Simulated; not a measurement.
# AlGaN₂: a line through an energy map, part 2 of 2

How does the energy of AlGaN2 (P-4m2, No. 115; 12 atoms in the cell) vary with opening across the cut, at slide along a1 + 0 a2 (3.115 Å) = 0.125?

DFT LDA, scalar-relativistic, plane waves, PAW.

## Step 9: Point (0.125, 2.80 Å)

Contents of input.yaml:

```yaml
crystal:
  lattice:
    - [-3.1152128948, 0.0, 0.0]
    - [0.0, -3.1152128948, 0.0]
    - [-0.3894016118, 0.0, 15.9518168298]
  atoms:
    - { symbol: Al, position: [0.4872859639, 0.5, 0.101712289] }
    - { symbol: Al, position: [0.4529329887, 0.5, 0.3765360905] }
    - { symbol: Al, position: [0.4185800135, 0.5, 0.6513598921] }
    - { symbol: Ga, position: [0.9701094763, 0.0, 0.2391241898] }
    - { symbol: Ga, position: [0.9357565011, 0.0, 0.5139479913] }
    - { symbol: Ga, position: [0.9014035259, 0.0, 0.7887717929] }
    - { symbol: "N", position: [0.4790387133, 0.0, 0.1676902939] }
    - { symbol: "N", position: [0.4446857381, 0.0, 0.4425140954] }
    - { symbol: "N", position: [0.4103327629, 0.0, 0.717337897] }
    - { symbol: "N", position: [-0.0044667855, 0.5, 0.0357342841] }
    - { symbol: "N", position: [-0.0388197607, 0.5, 0.3105580856] }
    - { symbol: "N", position: [-0.0731727359, 0.5, 0.5853818872] }
basis:
  ecutwfc: 520.0
kpoints:
  mp_grid: { grid: [7, 7, 2] }
hamiltonian:
  xc: lda
  pseudopotentials: { kind: paw, paw: { folder: soft_1 } }
scf:
  occupations: { method: gaussian, width: 0.05 }
output:
  forces: true
  stress: true
  eigenvalues: true
  write_density: true
  write_potential: true
  elf: true
  volumetric_format: npy
```

Launch:

```console
> dft run input.yaml --threads 2 --pin off --max-ram 4096MiB --backend cpu --events-out ev --progress --plain --runs-dir out
```

What it wrote:

```text
Warning: <dir> the record states the generating functional pbe (its physics header spells it `PBE`), which answers neither for hamiltonian.xc's functional nor for the lda family's — results may be inconsistent (PPs are generated against a specific XC)
Warning: <dir> the record states the generating functional pbe (its physics header spells it `PBE`), which answers neither for hamiltonian.xc's functional nor for the lda family's — results may be inconsistent (PPs are generated against a specific XC)
Warning: <dir> the record states the generating functional pbe (its physics header spells it `PBE`), which answers neither for hamiltonian.xc's functional nor for the lda family's — results may be inconsistent (PPs are generated against a specific XC)
Warning: RAYON_NUM_THREADS=2 ignored (pool sized by the plan → 2); use --threads N
Engine: dft, aarch64-unknown-linux-gnu
Pseudopotentials: kind: paw
Pseudopotential: Al, paw, valence charge 3, recommended cutoff 420 eV (normal), <dir>
Pseudopotential: Ga, paw, valence charge 13, recommended cutoff 420 eV (normal), <dir>
Pseudopotential: N, paw, valence charge 5, recommended cutoff 420 eV (normal), <dir>
Functional definition: SPW92
  exchange = slater_x
  correlation = pw_c
Crystal: 12 atoms, lattice volume = 154.805 Å³
Basis set: ecut = 520 eV, 4131 PW (Γ)
Bands: 51, of which v1, the nominal top of the filled ones, is band 39 counted from 1 (38 counted from 0)
Symmetry: 2 space group operations
Space group: Pm (ITA 6), of the structure as read, at distance tolerance 5.4e-5 Å
k-points: 32 of 98 (time reversal used)
Non-local potential: Al, projectors of the file, l = 0: 2, l = 1: 2, l = 2: 1
Non-local potential: Ga, projectors of the file, l = 0: 2, l = 1: 2, l = 2: 3, l = 3: 1
Non-local potential: N, projectors of the file, l = 0: 2, l = 1: 2, l = 2: 1
PAW form: soft (Blöchl's): semilocal exchange-correlation on the pseudo side does not see the compensation charge
PAW frozen core: Al, regenerated for the run's functional, and the local potential with it (the file was generated under x = pbe(κ = 0.804, μ = 0.2195149727645171), c = pbe(β = 0.06672455060314922))
PAW frozen core: Ga, regenerated for the run's functional, and the local potential with it (the file was generated under x = pbe(κ = 0.804, μ = 0.2195149727645171), c = pbe(β = 0.06672455060314922))
PAW frozen core: N, regenerated for the run's functional, and the local potential with it (the file was generated under x = pbe(κ = 0.804, μ = 0.2195149727645171), c = pbe(β = 0.06672455060314922))
PAW one-centre angular grid: Al, 110 points (default); XC on 64 Gauss nodes
PAW one-centre angular grid: Ga, 590 points (default); XC on 64 Gauss nodes
PAW one-centre angular grid: N, 110 points (default); XC on 64 Gauss nodes
Initial density: superposition of atomic densities (chi_scale 0.1, normalization cell, long waves 76 % of neutral atoms (reshape's long-wave potential 1.76 eV rms, cloud 1.93 Å wide))
Initial wavefunctions: pseudopotential atomic-orbital guess
Functional: x = slater, c = lda
SCF iter   1: F=—  HF=-14915.573752 eV  |F-HF|=—  |Δ(HF+E_count)|=         —  Δρ=1.12e-1  dr2=1.96e1  ethr=3.10e-3  ⟨swp⟩=6.5  Hψ=6478  notcnv=0  defer=72
preconditioner: auto → LDOS  [insulator: Δε(μ)=0.097 eV  Ē_g=15.789 eV  σ=0.050 eV  W_gap=0.60  n_scr=40 (ndim 8)  ℏωp=26.4 eV  f_vac=0.081  D(μ)=2.72/eV (n_scr^D=8)  ε∞_Penn≈3.8  β→1.0]
SCF iter   2: F=—  HF=-14918.843730 eV  |F-HF|=—  |Δ(HF+E_count)|=    3.27e0  Δρ=1.44e-1  dr2=3.78e1  ethr=3.10e-3  ⟨swp⟩=4.0  Hψ=4387  notcnv=0  defer=164
SCF iter   3: F=—  HF=-14909.879310 eV  |F-HF|=—  |Δ(HF+E_count)|=    8.96e0  Δρ=2.21e-2  dr2=9.35e-1  ethr=3.10e-3  ⟨swp⟩=3.5  Hψ=3917  notcnv=0  defer=162
SCF iter   4: F=—  HF=-14909.725764 eV  |F-HF|=—  |Δ(HF+E_count)|=   1.54e-1  Δρ=8.56e-3  dr2=5.03e-1  ethr=1.20e-3  ⟨swp⟩=2.4  Hψ=2939  notcnv=0  defer=160
SCF iter   5: F=—  HF=-14909.697296 eV  |F-HF|=—  |Δ(HF+E_count)|=   2.85e-2  Δρ=8.25e-3  dr2=2.42e-1  ethr=6.45e-4  ⟨swp⟩=2.2  Hψ=2655  notcnv=0  defer=160
SCF iter   6: F=—  HF=-14909.672822 eV  |F-HF|=—  |Δ(HF+E_count)|=   2.45e-2  Δρ=6.24e-3  dr2=1.63e-1  ethr=3.11e-4  ⟨swp⟩=2.2  Hψ=2269  notcnv=0  defer=164
SCF iter   7: F=—  HF=-14909.666678 eV  |F-HF|=—  |Δ(HF+E_count)|=   6.14e-3  Δρ=4.39e-3  dr2=7.02e-2  ethr=2.09e-4  ⟨swp⟩=2.1  Hψ=1877  notcnv=0  defer=163
SCF iter   8: F=—  HF=-14909.657319 eV  |F-HF|=—  |Δ(HF+E_count)|=   9.36e-3  Δρ=1.39e-3  dr2=1.34e-2  ethr=9.00e-5  ⟨swp⟩=2.2  Hψ=2630  notcnv=0  defer=163
SCF iter   9: F=—  HF=-14909.656821 eV  |F-HF|=—  |Δ(HF+E_count)|=   4.99e-4  Δρ=8.25e-4  dr2=2.29e-3  ethr=1.72e-5  ⟨swp⟩=1.0  Hψ=1723  notcnv=0  defer=163
SCF iter  10: F=—  HF=-14909.656731 eV  |F-HF|=—  |Δ(HF+E_count)|=   9.00e-5  Δρ=6.38e-4  dr2=9.84e-4  ethr=2.93e-6  ⟨swp⟩=2.2  Hψ=1995  notcnv=0  defer=163
SCF iter  11: F=—  HF=-14909.656664 eV  |F-HF|=—  |Δ(HF+E_count)|=   6.67e-5  Δρ=3.06e-4  dr2=2.15e-4  ethr=1.26e-6  ⟨swp⟩=2.4  Hψ=2517  notcnv=0  defer=163
SCF iter  12: F=—  HF=-14909.656636 eV  |F-HF|=—  |Δ(HF+E_count)|=   2.80e-5  Δρ=1.66e-4  dr2=5.32e-5  ethr=2.75e-7  ⟨swp⟩=2.5  Hψ=2381  notcnv=0  defer=163
SCF iter  13: F=—  HF=-14909.656648 eV  |F-HF|=—  |Δ(HF+E_count)|=   1.20e-5  Δρ=7.49e-5  dr2=2.71e-5  ethr=6.81e-8  ⟨swp⟩=2.0  Hψ=2095  notcnv=0  defer=163
SCF iter  14: F=—  HF=-14909.656646 eV  |F-HF|=—  |Δ(HF+E_count)|=   1.96e-6  Δρ=3.57e-5  dr2=3.81e-6  ethr=3.48e-8  ⟨swp⟩=1.9  Hψ=2455  notcnv=0  defer=163
SCF iter  15: F=—  HF=-14909.656645 eV  |F-HF|=—  |Δ(HF+E_count)|=   5.48e-7  Δρ=1.88e-5  dr2=1.49e-6  ethr=4.89e-9  ⟨swp⟩=2.0  Hψ=2399  notcnv=0  defer=163
SCF iter  16: F=—  HF=-14909.656645 eV  |F-HF|=—  |Δ(HF+E_count)|=   9.92e-8  Δρ=1.11e-5  dr2=4.78e-7  ethr=1.91e-9  ⟨swp⟩=1.4  Hψ=1475  notcnv=0  defer=163
SCF iter  17: F=—  HF=-14909.656645 eV  |F-HF|=—  |Δ(HF+E_count)|=   4.89e-8  Δρ=7.65e-6  dr2=1.99e-7  ethr=6.12e-10  ⟨swp⟩=2.0  Hψ=1790  notcnv=0  defer=163
SCF iter  18: F=-14909.656645 eV  HF=-14909.656645 eV  |F-HF|=6.52e-8  |Δ(HF+E_count)|=   3.02e-8  Δρ=4.95e-6  dr2=8.32e-8  ethr=1.28e-10  ⟨swp⟩=20.3  Hψ=12500  notcnv=0
SCF 1 converged in 18 iterations: F = -14909.656645 eV  dr2 = 8.32e-8
SCF converged after 18 iterations
Free energy (F): -14909.656645 eV
Harris-Foulkes:  -14909.656645 eV  (|F-HF|=6.52e-8)
Internal energy: -14909.647395 eV  (E = F + TS)
E sigma→0 (E₀):  -14909.652020 eV
Entropy (-TS):   -0.009250 eV (-0.771 meV/atom)
Fermi energy:    6.523648 eV
--- Per-component energies (eV) ---
  E_band       = -209.528044
  E_kinetic    = 1183.285862
  E_local      = -10169.001231  (includes V_loc(G=0)·N_el)
  E_nonlocal   = -16.780408
  E_hartree    = 5442.466463
  E_xc         = -654.529278
  E_vxc        = -707.544756  (∫ρ·V_xc dr)
  E_paw        = -7804.811968  (= ΣΔE_a)
  E_vpaw       = -1384.431252  (= ΣTr[D̂ρ^β])
  E_aug_tail   = -0.000191  (compensation charges beyond the density's cutoff)
  E_ewald      = -2896.109503
  E_core_change = 5.832858  (= ΣΔE_core)
  E_smearing   = -0.009250  (= −TS)
  E_closure    = -0.000000  (closes the sum)
  Σ components = -14909.656645   (vs F -14909.656645, Δ=0.00e0)
--- Forces (eV/Å), atoms counted from 1 ---
  atom   1  Al    -0.00324568     0.00000000    -1.91790449
  atom   2  Al    -0.00006283     0.00000000    -0.33352729
  atom   3  Al    -0.00018143     0.00000000    -0.43880888
  atom   4  Ga    -0.00057735     0.00000000    -0.39375326
  atom   5  Ga    -0.00006552     0.00000000    -0.28028497
  atom   6  Ga    -0.01166087     0.00000000     0.84125752
  atom   7  N      0.00334976     0.00000000     0.61206925
  atom   8  N      0.00002913     0.00000000     0.31307255
  atom   9  N      0.00103561     0.00000000    -0.35118605
  atom  10  N      0.01106141     0.00000000     1.28676789
  atom  11  N      0.00040674     0.00000000     0.34680650
  atom  12  N     -0.00008521     0.00000000     0.31546840
  max |Σ_I F_I| component: 2.28e-5 eV/Å
--- Stress (GPa, compression-positive) ---
        1.031068       0.000000       0.048233
        0.000000      -3.501230       0.000000
        0.048233       0.000000      -1.443915
  P = ⅓ Tr σ = -1.3047 GPa (-13.047 kbar)
--- Band table (eV; the first three rows and the last of 32) ---
  k-point 0: bands = ["-10.1713", "-9.6422", "-9.1017", "-8.8642", "-8.4730", "-8.0788", "-8.0390", "-8.0008", "-7.9395", "-7.8663", "-7.7918", "-7.7791", "-7.6953", "-7.5599", "-7.2244", "-7.2168", "-7.1626", "-6.9961", "-6.9305", "-6.4235", "-5.4180", "-0.3219", "0.6036", "1.4283", "3.0101", "3.0513", "3.4832", "3.5158", "3.6711", "4.0145", "4.0948", "4.4267", "4.8053", "4.8714", "5.3661", "5.4565", "5.6280", "5.9406", "6.3748", "7.4427", "8.9060", "9.2749", "9.6807", "10.3292", "10.9127", "13.0570", "13.1783", "13.6101", "13.7905", "15.0600", "15.1735"]
  k-point 1: bands = ["-10.1713", "-9.6423", "-9.1015", "-8.8643", "-8.4730", "-8.0788", "-8.0390", "-8.0008", "-7.9395", "-7.8663", "-7.7918", "-7.7791", "-7.6952", "-7.5599", "-7.2244", "-7.2168", "-7.1625", "-6.9961", "-6.9318", "-6.4218", "-5.4188", "-0.3166", "0.5857", "1.4493", "3.0101", "3.0514", "3.4641", "3.4832", "3.6710", "4.0146", "4.0951", "4.5619", "4.8051", "4.8710", "5.3656", "5.3691", "5.4566", "6.1296", "6.3748", "7.4427", "8.7921", "9.2716", "9.8773", "10.3128", "10.8086", "13.0191", "13.0769", "13.6522", "14.0839", "14.9055", "15.0601"]
  k-point 2: bands = ["-10.0194", "-9.5073", "-9.0558", "-8.7761", "-8.4530", "-8.0770", "-8.0251", "-8.0170", "-7.9493", "-7.8197", "-7.7753", "-7.7347", "-7.6793", "-7.5755", "-7.2187", "-7.2130", "-7.1353", "-7.0117", "-6.7930", "-6.2865", "-5.3814", "-0.1207", "0.4475", "1.0839", "2.3190", "2.4737", "2.9269", "3.2021", "3.7317", "3.8052", "3.9342", "4.1823", "4.6130", "4.9106", "5.0614", "5.3833", "5.6977", "6.2882", "6.3826", "6.9906", "9.4170", "9.9971", "10.1792", "10.8983", "11.3182", "12.9493", "13.4667", "13.6526", "13.9885", "14.4434", "15.4714"]
  k-point 31: bands = ["-9.1413", "-8.8363", "-8.7266", "-8.2839", "-8.1470", "-8.1000", "-8.0449", "-8.0241", "-7.8622", "-7.7736", "-7.6324", "-7.6043", "-7.2096", "-7.0685", "-7.0388", "-6.4945", "-6.2544", "-6.0515", "-5.7014", "-5.4523", "-4.7882", "-0.5494", "0.0427", "0.2423", "0.3216", "0.8468", "1.5240", "1.7290", "2.0504", "2.2495", "2.6502", "2.7278", "2.9399", "3.0315", "3.2538", "3.5699", "4.4428", "5.8315", "6.1674", "6.5498", "8.0832", "9.5591", "9.9382", "10.8013", "11.5215", "12.4680", "12.8917", "13.2517", "13.7089", "14.1785", "14.4378"]
```

Wall time 56 s (2 threads of Arm Neoverse N1, shared host); peak memory 0.56 GiB.

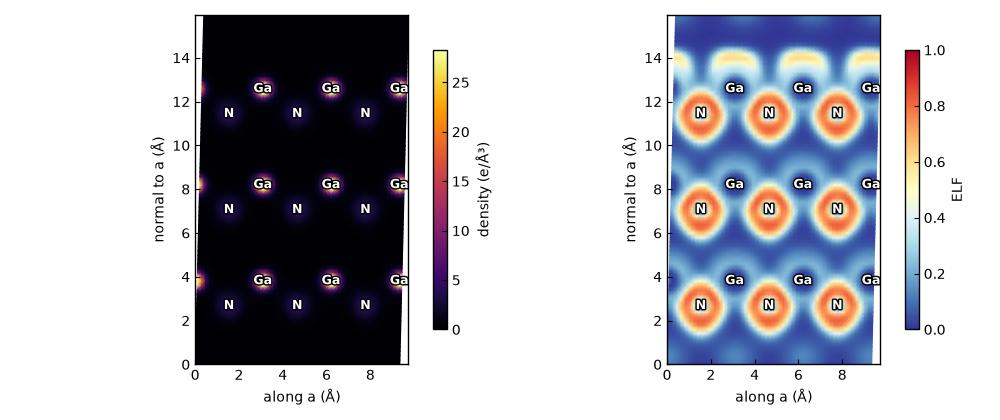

Density (left) and ELF (right) in a lattice plane of the grid's cell (edges 3.12 and 15.96 Å, at 0.000 of the third edge), which holds Ga and N. Only atoms in the plane are labelled; the density scale stops at 28.28 e/Å³. Both are smooth fields of the valence electrons: close to the nuclei they are not physical.

Maxima of ELF outside the ion cores: 0.93 on the N–Al line, 0.8 Å from N; 0.88 beside N, off the lines to its neighbours, 0.8 Å from N; 0.83 in the shell around N, 0.7 Å from N.

On the map this point reads 10.0 J/m².

## Step 10: What came out

The summary covers parts 1 to 2.

```
opening across the cut (Å)  step  energy (J/m²)  slope (J/m² per Å)  pressure (GPa)  band gap on the k-mesh (eV)  largest force on an atom (eV/Å)
                     −0.25     3            1.2                −5.6             4.1                         2.75                             2.95
                      0.00     4            0.5                 0.2            −0.5                         2.91                             1.41
                      0.35     5            1.7                 5.8            −3.8                         1.56                             3.56
                      0.80     6            4.8                 6.9            −4.5                         0.00                             3.87
                      1.50     8            8.3                 3.1            −2.7                         0.00                             1.85
                      2.80     9           10.0                 0.4            −1.3                         0.02                             1.92
```

Energies count from the perfect crystal. Slopes come from the forces (and the stress, where the cell changes), not from differences of energies.

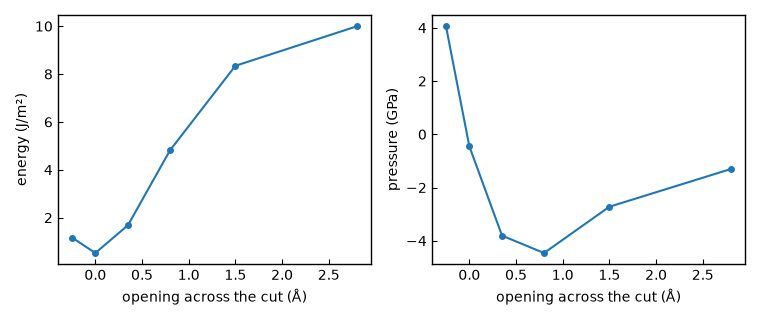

Energy and pressure along the line.

```
                                                             run                                                                                                  outcome
step 7, run with ecutwfc 18.4 Ry, chi_scale 0.3 (against step 6)  +677.8 meV/atom; the pressure goes from -4.5 to -1.3 GPa; the largest force goes from 3.87 to 3.84 eV/Å
```

What this shows: The lowest point of the line is at 0.00 Å, 0.5 J/m² from the zero. Energies and slopes round the minimum, fitted together, put the minimum at −0.011 Å, with a curvature of about 21 J/m² per Å². The highest point computed, at 2.80 Å, lies 9.5 J/m² above the lowest. The gap on the mesh reads zero on part of the line; semilocal functionals close small gaps early. This is one cut through a surface in two coordinates; the map's lowest point lies off it. A rigid map gives upper bounds: relaxing the other coordinates can only lower a point. The gap on the mesh closes on part of the grid. The final runs have no spin polarisation, so no magnetic state was tried and one may lie lower.
